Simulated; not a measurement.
# MnSe: biaxial against axial strain

This session takes MnSe and sets out to strain the cell in the xy plane and along z independently.

Method: DFT r2SCAN, scalar-relativistic, plane waves, PAW.

## Step 1: Starting point

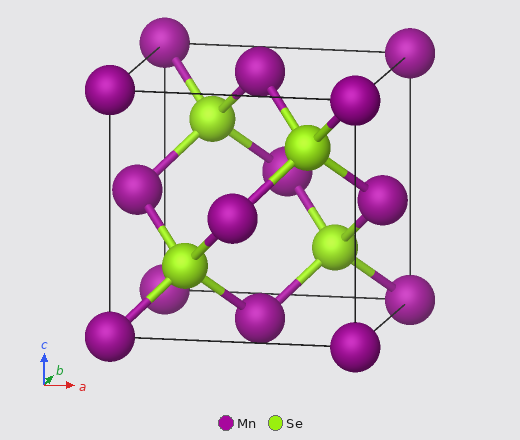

Start, viewed slightly off an axis; manganese purple, selenium green. Atoms on the faces are drawn again on the opposite ones. The cell drawn here is the conventional one.

As a file:

```cif
data_structure
_symmetry_space_group_name_H-M 'F-43m'
_symmetry_Int_Tables_number 216
_cell_length_a 5.8200
_cell_length_b 5.8200
_cell_length_c 5.8200
_cell_angle_alpha 90.000
_cell_angle_beta 90.000
_cell_angle_gamma 90.000
_cell_volume 197.14
loop_
_atom_site_label
_atom_site_type_symbol
_atom_site_symmetry_multiplicity
_atom_site_Wyckoff_symbol
_atom_site_fract_x
_atom_site_fract_y
_atom_site_fract_z
_atom_site_occupancy
Mn1 Mn 4 a 0.00000 0.00000 0.00000 1
Se1 Se 4 c 0.25000 0.25000 0.25000 1
```

The cell is taken as given, not relaxed at this level.

## Step 2: The reference cell

Reference values: F = -9383.8456 eV; pressure 3.26 GPa; largest force 0.000 eV/Å; gap on the mesh 0.52 eV. It was computed beforehand with the settings of the runs below.

## Step 3: Next: biaxial against axial strain

The cell is strained by p along both x and y and by q along z, with fractional coordinates fixed.

## Step 4: p = -0.050, q = -0.050

The input, input.yaml:

```yaml
crystal:
  lattice:
    - [0.0, 2.7645, 2.7645]
    - [2.7645, 0.0, 2.7645]
    - [2.7645, 2.7645, 0.0]
  atoms:
    - { symbol: Mn, position: [0.0, 0.0, 0.0], spin: 4.8 }
    - { symbol: Se, position: [0.75, 0.75, 0.75] }
basis:
  ecutwfc: 500
kpoints:
  mp_grid: { grid: [10, 10, 10] }
hamiltonian:
  xc: r2scan
scf:
  occupations: { method: gaussian, width: 0.05 }
output:
  forces: true
  stress: true
  eigenvalues: true
  populations: true
magnetization:
  spin_polarized: true
```

The run is started by

```
$ dft run input.yaml --threads 1 --pin off --max-ram 2560MiB --backend cpu --events-out ev --progress --plain --runs-dir out
```

Log, shortened:

```text
Warning: RAYON_NUM_THREADS=1 ignored (pool sized by the plan → 1); use --threads N
[...]
Pseudopotentials: kind: paw
Pseudopotential: Mn, paw, valence charge 15, recommended cutoff 500 eV (meta_gga), Mn.paw
Pseudopotential: Se, paw, valence charge 16, recommended cutoff 500 eV (meta_gga), Se.paw
Functional definition: r2SCAN
[...]
Crystal: 2 atoms, lattice volume = 42.255 Å³
Basis set: ecut = 500 eV, 1067 PW (Γ), exchange–correlation on 120×120×120 points (64 copies of the dense FFT grid, shifted against one another)
Bands: 22, of which v1, the nominal top of the filled ones, is band 16 counted from 1 (15 counted from 0)
Symmetry: 24 space group operations
Space group: F-43m (ITA 216), of the structure as read, at distance tolerance 3.5e-5 Å
Magnetic group: BNS 216.74 (UNI 1576), of the structure as read, at distance tolerance 3.5e-5 Å
k-points: 47 of 1000 (time reversal used)
[...]
Starting moments: Σ|m| = 4.8 μB on 1 of 2 sites
[...]
SCF iter   1: F=—  HF=-9383.840754 eV  |F-HF|=—  |Δ(HF+E_count)|=         —  Δρ=6.45e-2 (↑6.45e-2 ↓4.86e-2)  dr2=4.97e0  dr2_τ=1.08e-2  dr2_m=5.21e-2  M=4.805 μB ∫|m|=4.808 μB  β_m=1.00  ethr=3.10e-3  ⟨swp⟩=5.4  Hψ=8612  notcnv=0
[...]
spin=Collinear: Kerker preconditioning applied to the charge; magnetization (m = ρ↑ − ρ↓) channel mixes plain (no charge-response kernel on spin).
[...]
SCF iter  16: F=-9383.434097 eV  HF=-9383.434097 eV  |F-HF|=3.12e-9  |Δ(HF+E_count)|=   1.99e-8  Δρ=2.63e-6 (↑2.63e-6 ↓2.44e-6)  dr2=8.44e-9  dr2_τ=6.67e-11  dr2_m=2.34e-10  M=4.907 μB ∫|m|=4.909 μB  ethr=4.94e-11  ⟨swp⟩=4.9  Hψ=8031  notcnv=0
[...]
this state was not tested for a lower state beside it, because the mixer in use, unlike msr1, does not test its closes by its own steps (another_mixer; see scf.mixing.algorithm and scf.lower_state_search)
SCF converged after 16 iterations
Magnetization: 4.9069 μB (17.9534 up, 13.0466 down)
Absolute magnetization: 4.9070 μB (∫|ρ↑−ρ↓|, with the PAW one-centre terms)
Spin contamination: 0.0257 ħ² per cell (⟨S²⟩ above its minimum at these occupations)
Per-site moments (μB) at R_I (Å): [(4.165392334761046, 0.9875774818643583), (0.09066993365679452, 0.9875774818643583)]
Free energy (F): -9383.434097 eV
[...]
E sigma→0 (E₀):  -9383.433661 eV
Entropy (-TS):   -0.000871 eV (-0.436 meV/atom)
Fermi energy:    10.445424 eV
[...]
--- Forces (eV/Å), atoms counted from 1 ---
  atom   1  Mn    -0.00000000     0.00000000     0.00000000
  atom   2  Se     0.00000000    -0.00000000     0.00000000
[...]
--- Stress (GPa, compression-positive) ---
       16.569932       0.000000      -0.000000
        0.000000      16.569932       0.000000
       -0.000000       0.000000      16.569932
  P = ⅓ Tr σ = 16.5699 GPa (165.699 kbar)
--- Band table (eV; the first three rows and the last of 94) ---
  k-point 0 ↑: bands = ["-75.4043", "-42.9041", "-42.9041", "-42.9041", "-38.4652", "-38.4652", "-38.4652", "-38.4581", "-38.4581", "-5.0823", "4.6540", "4.6540", "4.6540", "6.3610", "6.3610", "10.9019", "10.9019", "10.9019", "11.8964", "16.3509", "16.3509", "16.3509"]
[...]
--- Löwdin populations: 2 sites ---
  site symbol       q [e]    m [muB]
     0     Mn     13.9406     4.5443
     1     Se     16.8988     0.2754
  spilling = 0.005183 (of n_electrons = 31.000000)
```

It took 32 s on 1 thread of Arm Neoverse V1, shared host; peak memory 0.51 GiB.

Per atom:

| atom | moment in the atom's sphere (μB) | Löwdin electrons |
| --- | --- | --- |
| Mn1 | 4.17 | 13.94 |
| Se2 | 0.09 | 16.90 |

The Löwdin counts miss 0.16 of the 31 electrons, which the atomic orbitals do not span, so they are no charges.

## Step 5: p = -0.050, q = 0.000

input.yaml, as its differences from that of step 4:

```diff
@@ -2,4 +2,4 @@
   lattice:
-    - [0.0, 2.7645, 2.7645]
-    - [2.7645, 0.0, 2.7645]
+    - [0.0, 2.7645, 2.91]
+    - [2.7645, 0.0, 2.91]
     - [2.7645, 2.7645, 0.0]
```

The run is started by

```
$ dft run input.yaml --threads 1 --pin off --max-ram 2560MiB --backend cpu --events-out ev --progress --plain --runs-dir out
```

Log, shortened:

```text
Warning: RAYON_NUM_THREADS=1 ignored (pool sized by the plan → 1); use --threads N
[...]
Pseudopotentials: kind: paw
Pseudopotential: Mn, paw, valence charge 15, recommended cutoff 500 eV (meta_gga), Mn.paw
Pseudopotential: Se, paw, valence charge 16, recommended cutoff 500 eV (meta_gga), Se.paw
Functional definition: r2SCAN
[...]
Crystal: 2 atoms, lattice volume = 44.479 Å³
Basis set: ecut = 500 eV, 1131 PW (Γ), exchange–correlation on 120×120×120 points (64 copies of the dense FFT grid, shifted against one another)
Bands: 22, of which v1, the nominal top of the filled ones, is band 16 counted from 1 (15 counted from 0)
Symmetry: 8 space group operations
Space group: I-4m2 (ITA 119), of the structure as read, at distance tolerance 3.5e-5 Å
Magnetic group: BNS 119.315 (UNI 975), of the structure as read, at distance tolerance 3.5e-5 Å
k-points: 102 of 1000 (time reversal used)
[...]
Absolute magnetization: 4.9763 μB (∫|ρ↑−ρ↓|, with the PAW one-centre terms)
Spin contamination: 0.0179 ħ² per cell (⟨S²⟩ above its minimum at these occupations)
Per-site moments (μB) at R_I (Å): [(4.254198428714325, 1.005202080983362), (0.0931807736172126, 1.005202080983362)]
Free energy (F): -9383.627898 eV
[...]
E sigma→0 (E₀):  -9383.627663 eV
Entropy (-TS):   -0.000471 eV (-0.236 meV/atom)
Fermi energy:    9.836978 eV
[...]
--- Forces (eV/Å), atoms counted from 1 ---
  atom   1  Mn    -0.00000000     0.00000000     0.00000000
  atom   2  Se     0.00000000     0.00000000     0.00000000
[...]
--- Stress (GPa, compression-positive) ---
       11.648561       0.000000       0.000000
        0.000000      11.648561       0.000000
        0.000000       0.000000      11.455115
  P = ⅓ Tr σ = 11.5841 GPa (115.841 kbar)
--- Band table (eV; the first three rows and the last of 204) ---
[... band rows left out ...]
[...]
--- Löwdin populations: 2 sites ---
  site symbol       q [e]    m [muB]
     0     Mn     13.9114     4.6191
     1     Se     16.9402     0.2684
  spilling = 0.004787 (of n_electrons = 31.000000)
```

It took 73 s on 1 thread of Arm Neoverse V1, shared host; peak memory 0.62 GiB.

## Step 6: Point p = -0.050, q = 0.050

input.yaml, as its differences from that of step 5:

```diff
@@ -2,4 +2,4 @@
   lattice:
-    - [0.0, 2.7645, 2.91]
-    - [2.7645, 0.0, 2.91]
+    - [0.0, 2.7645, 3.0555]
+    - [2.7645, 0.0, 3.0555]
     - [2.7645, 2.7645, 0.0]
```

The run is started by

```
$ dft run input.yaml --threads 1 --pin off --max-ram 2560MiB --backend cpu --events-out ev --progress --plain --runs-dir out
```

Log, shortened:

```text
Warning: RAYON_NUM_THREADS=1 ignored (pool sized by the plan → 1); use --threads N
[...]
Pseudopotentials: kind: paw
Pseudopotential: Mn, paw, valence charge 15, recommended cutoff 500 eV (meta_gga), Mn.paw
Pseudopotential: Se, paw, valence charge 16, recommended cutoff 500 eV (meta_gga), Se.paw
Functional definition: r2SCAN
[...]
Crystal: 2 atoms, lattice volume = 46.703 Å³
Basis set: ecut = 500 eV, 1187 PW (Γ), exchange–correlation on 128×128×120 points (64 copies of the dense FFT grid, shifted against one another)
Bands: 22, of which v1, the nominal top of the filled ones, is band 16 counted from 1 (15 counted from 0)
Symmetry: 8 space group operations
Space group: I-4m2 (ITA 119), of the structure as read, at distance tolerance 3.6e-5 Å
Magnetic group: BNS 119.315 (UNI 975), of the structure as read, at distance tolerance 3.6e-5 Å
k-points: 102 of 1000 (time reversal used)
[...]
Absolute magnetization: 4.9992 μB (∫|ρ↑−ρ↓|, with the PAW one-centre terms)
Spin contamination: 0.0152 ħ² per cell (⟨S²⟩ above its minimum at these occupations)
Per-site moments (μB) at R_I (Å): [(4.318853468398024, 1.0234032879157644), (0.08919231951058355, 1.0234032879157644)]
Free energy (F): -9383.749533 eV
[...]
E sigma→0 (E₀):  -9383.749512 eV
Entropy (-TS):   -0.000042 eV (-0.021 meV/atom)
Fermi energy:    9.213570 eV
[...]
--- Forces (eV/Å), atoms counted from 1 ---
  atom   1  Mn     0.00000000     0.00000000     0.00000000
  atom   2  Se    -0.00000000     0.00000000    -0.00000000
[...]
--- Stress (GPa, compression-positive) ---
        7.479135      -0.000000      -0.000000
       -0.000000       7.479135      -0.000000
       -0.000000      -0.000000       6.046961
  P = ⅓ Tr σ = 7.0017 GPa (70.017 kbar)
--- Band table (eV; the first three rows and the last of 204) ---
[... band rows left out ...]
[...]
--- Löwdin populations: 2 sites ---
  site symbol       q [e]    m [muB]
     0     Mn     13.8929     4.6659
     1     Se     16.9655     0.2490
  spilling = 0.004567 (of n_electrons = 31.000000)
```

It took 78 s on 1 thread of Arm Neoverse V1, shared host; peak memory 0.65 GiB.

## Step 7: At p = 0.000, q = -0.050

input.yaml, as its differences from that of step 6:

```diff
@@ -2,5 +2,5 @@
   lattice:
-    - [0.0, 2.7645, 3.0555]
-    - [2.7645, 0.0, 3.0555]
-    - [2.7645, 2.7645, 0.0]
+    - [0.0, 2.91, 2.7645]
+    - [2.91, 0.0, 2.7645]
+    - [2.91, 2.91, 0.0]
   atoms:
@@ -21,2 +21,6 @@
   populations: true
+  write_density: true
+  write_potential: true
+  elf: true
+  volumetric_format: npy
 magnetization:
```

The run is started by

```
$ dft run input.yaml --threads 1 --pin off --max-ram 2560MiB --backend cpu --events-out ev --progress --plain --runs-dir out
```

Log, shortened:

```text
Warning: RAYON_NUM_THREADS=1 ignored (pool sized by the plan → 1); use --threads N
[...]
Pseudopotentials: kind: paw
Pseudopotential: Mn, paw, valence charge 15, recommended cutoff 500 eV (meta_gga), Mn.paw
Pseudopotential: Se, paw, valence charge 16, recommended cutoff 500 eV (meta_gga), Se.paw
Functional definition: r2SCAN
[...]
Crystal: 2 atoms, lattice volume = 46.820 Å³
Basis set: ecut = 500 eV, 1211 PW (Γ), exchange–correlation on 120×120×128 points (64 copies of the dense FFT grid, shifted against one another)
Bands: 22, of which v1, the nominal top of the filled ones, is band 16 counted from 1 (15 counted from 0)
Symmetry: 8 space group operations
Space group: I-4m2 (ITA 119), of the structure as read, at distance tolerance 3.6e-5 Å
Magnetic group: BNS 119.315 (UNI 975), of the structure as read, at distance tolerance 3.6e-5 Å
k-points: 102 of 1000 (time reversal used)
[...]
Absolute magnetization: 5.0000 μB (∫|ρ↑−ρ↓|, with the PAW one-centre terms)
Spin contamination: 0.0151 ħ² per cell (⟨S²⟩ above its minimum at these occupations)
Per-site moments (μB) at R_I (Å): [(4.318309443962523, 1.0225229408385006), (0.08797464520996538, 1.0225229408385006)]
Free energy (F): -9383.764855 eV
[...]
E sigma→0 (E₀):  -9383.764848 eV
Entropy (-TS):   -0.000015 eV (-0.007 meV/atom)
Fermi energy:    9.192151 eV
[...]
--- Forces (eV/Å), atoms counted from 1 ---
  atom   1  Mn     0.00000000    -0.00000000     0.00000000
  atom   2  Se    -0.00000000     0.00000000    -0.00000000
[...]
--- Stress (GPa, compression-positive) ---
        6.988814       0.000000      -0.000000
       -0.000000       6.988814      -0.000000
       -0.000000      -0.000000       7.282268
  P = ⅓ Tr σ = 7.0866 GPa (70.866 kbar)
--- Band table (eV; the first three rows and the last of 204) ---
[... band rows left out ...]
[...]
--- Löwdin populations: 2 sites ---
  site symbol       q [e]    m [muB]
     0     Mn     13.8922     4.6658
     1     Se     16.9661     0.2489
  spilling = 0.004570 (of n_electrons = 31.000000)
```

It took 92 s on 1 thread of Arm Neoverse V1, shared host; peak memory 0.64 GiB.

Site by site:

```csv
atom,moment in the atom's sphere (μB),Löwdin electrons
Mn1,4.32,13.89
Se2,0.09,16.97
```

Axes a, b and c in the maps are those of this run's conventional cell (a, b, c = 4.115, 4.115, 5.529 Å).

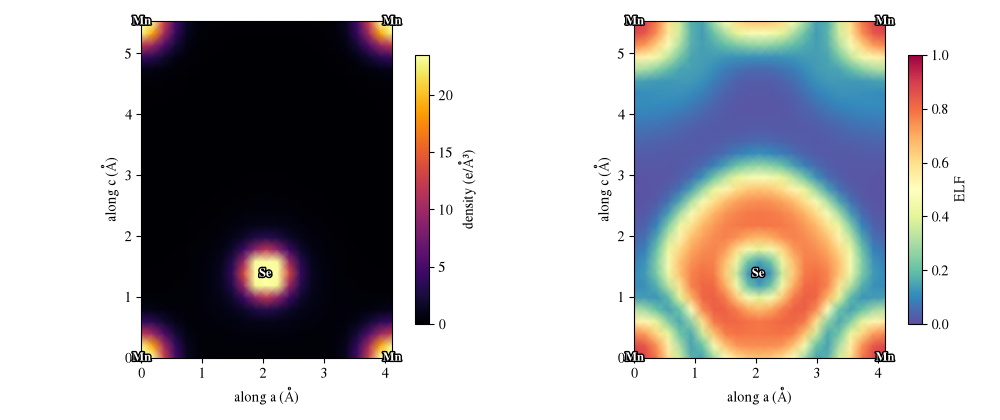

Density (left) and ELF (right) in a lattice plane of the grid's cell (edges 4.12 and 5.53 Å, at 0.000 of the third edge), which holds Mn and Se. Only atoms in the plane are labelled; the density scale stops at 23.50 e/Å³. Both are smooth fields of the valence electrons: close to the nuclei they are not physical.

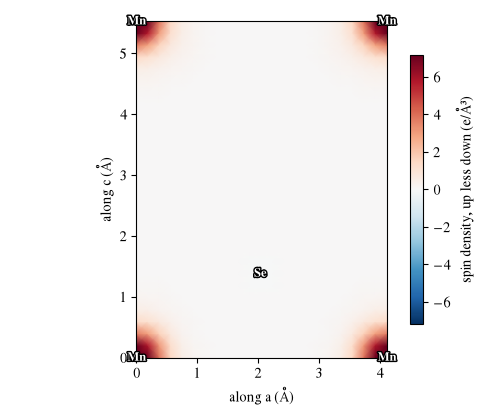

Spin density in a lattice plane of the grid's cell (edges 4.12 and 5.53 Å, at 0.000 of the third edge), which holds Mn and Se.

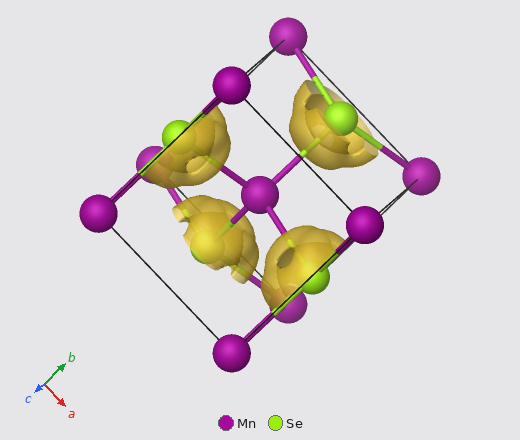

Surface of ELF = 0.77, drawn in one cell.

Maxima of ELF outside the ion cores: 0.83 in the shell around Se, 0.8 Å from Se.

## Step 8: Point p = 0.000, q = 0.050

input.yaml, as its differences from that of step 7:

```diff
@@ -2,4 +2,4 @@
   lattice:
-    - [0.0, 2.91, 2.7645]
-    - [2.91, 0.0, 2.7645]
+    - [0.0, 2.91, 3.0555]
+    - [2.91, 0.0, 3.0555]
     - [2.91, 2.91, 0.0]
@@ -21,6 +21,2 @@
   populations: true
-  write_density: true
-  write_potential: true
-  elf: true
-  volumetric_format: npy
 magnetization:
```

The run is started by

```
$ dft run input.yaml --threads 1 --pin off --max-ram 2560MiB --backend cpu --events-out ev --progress --plain --runs-dir out
```

Log, shortened:

```text
[...]
this state was not tested for a lower state beside it, because the mixer in use, unlike msr1, does not test its closes by its own steps (another_mixer; see scf.mixing.algorithm and scf.lower_state_search)
SCF converged after 13 iterations
Magnetization: 5.0000 μB (18.0000 up, 13.0000 down)
Absolute magnetization: 5.0002 μB (∫|ρ↑−ρ↓|, with the PAW one-centre terms)
Spin contamination: 0.0164 ħ² per cell (⟨S²⟩ above its minimum at these occupations)
Per-site moments (μB) at R_I (Å): [(4.415672174182547, 1.0571651581338963), (0.06923379308717144, 1.0571651581338963)]
Free energy (F): -9383.866481 eV
[...]
E sigma→0 (E₀):  -9383.866481 eV
Fermi energy:    7.873648 eV
[...]
--- Forces (eV/Å), atoms counted from 1 ---
  atom   1  Mn     0.00000000     0.00000000     0.00000000
  atom   2  Se    -0.00000000     0.00000000    -0.00000000
[...]
--- Stress (GPa, compression-positive) ---
        0.455393      -0.000000      -0.000000
        0.000000       0.455393      -0.000000
       -0.000000      -0.000000      -0.494768
  P = ⅓ Tr σ = 0.1387 GPa (1.387 kbar)
--- Band table (eV; the first three rows and the last of 204) ---
  k-point 0 ↑: bands = ["-78.2660", "-45.7552", "-45.7552", "-45.7352", "-40.8333", "-40.8333", "-40.8297", "-40.8280", "-40.8233", "-6.6887", "2.4920", "2.5521", "2.5521", "3.6738", "3.7077", "7.3581", "7.5108", "7.5108", "8.3338", "13.2432", "13.2432", "13.2479"]
[...]
--- Löwdin populations: 2 sites ---
  site symbol       q [e]    m [muB]
     0     Mn     13.8674     4.7272
     1     Se     16.9968     0.1994
  spilling = 0.004382 (of n_electrons = 31.000000)
```

Wall time 83 s (1 thread of Arm Neoverse V1, shared host); peak memory 0.69 GiB.

## Step 9: Results of the scan

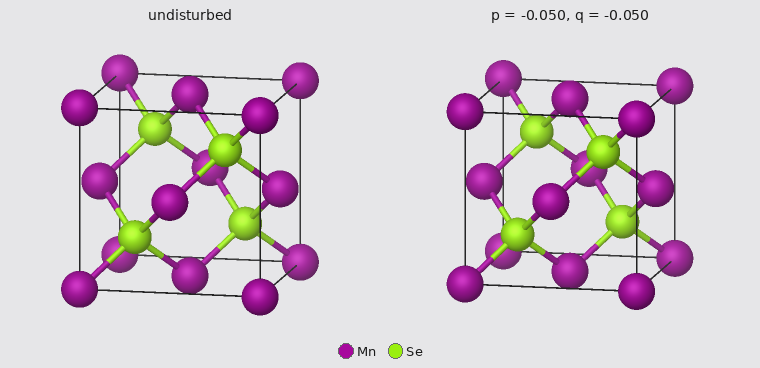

The undisturbed cell and the costliest point of the scan, at one scale, with neighbouring cells.

Energy above the undisturbed cell in meV/atom; points alike by symmetry are filled in, and a dash was not computed:

```csv
p \ q,-0.050,-0.025,0.000,0.025,0.050
-0.050,205.8,–,108.9,–,48.0
-0.025,–,–,–,–,–
0.000,40.4,–,0.0,–,-10.4
0.025,–,–,–,–,–
0.050,–,–,–,–,–
```

Pressure in GPa:

| p \ q | -0.050 | -0.025 | 0.000 | 0.025 | 0.050 |
| --- | --- | --- | --- | --- | --- |
| -0.050 | 16.6 | – | 11.6 | – | 7.0 |
| -0.025 | – | – | – | – | – |
| 0.000 | 7.1 | – | 3.3 | – | 0.1 |
| 0.025 | – | – | – | – | – |
| 0.050 | – | – | – | – | – |

Gap on the mesh in eV:

```
 p \ q  -0.050  -0.025  0.000  0.025  0.050
-0.050    0.00       –   0.00      –   0.03
-0.025       –       –      –      –      –
 0.000    0.10       –   0.52      –   0.72
 0.025       –       –      –      –      –
 0.050       –       –      –      –      –
```

Where the gap reads zero, the mesh chosen for the insulator is on the coarse side.

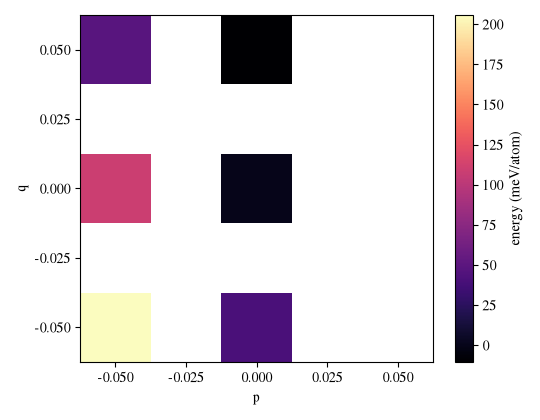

The energy map; blank cells were not computed.

## Step 10: Outcome

| quantity | value |
| --- | --- |
| highest point | 205.8 meV/atom at (p, q) = (-0.050, -0.050) |
| lowest point away from the origin | -10.4 meV/atom at (0.000, 0.050) |

Of the points run, the lowest is (0.000, 0.050), 10.4 meV/atom below the undisturbed cell, which was taken as given and not relaxed at this level. The gap on the mesh runs from 0.00 to 0.72 eV over the map. Other magnetic orders or occupations could lie lower; they were not searched in full. With one magnetic atom in the cell only ferromagnetic order fits, and no U was applied, so an antiferromagnetic state was not tested. Without a U such compounds often come out metallic though many are antiferromagnetic insulators.

The gaps are Kohn-Sham values of a semilocal functional, not quasiparticle or optical gaps. Such gaps usually fall short of the measured ones.
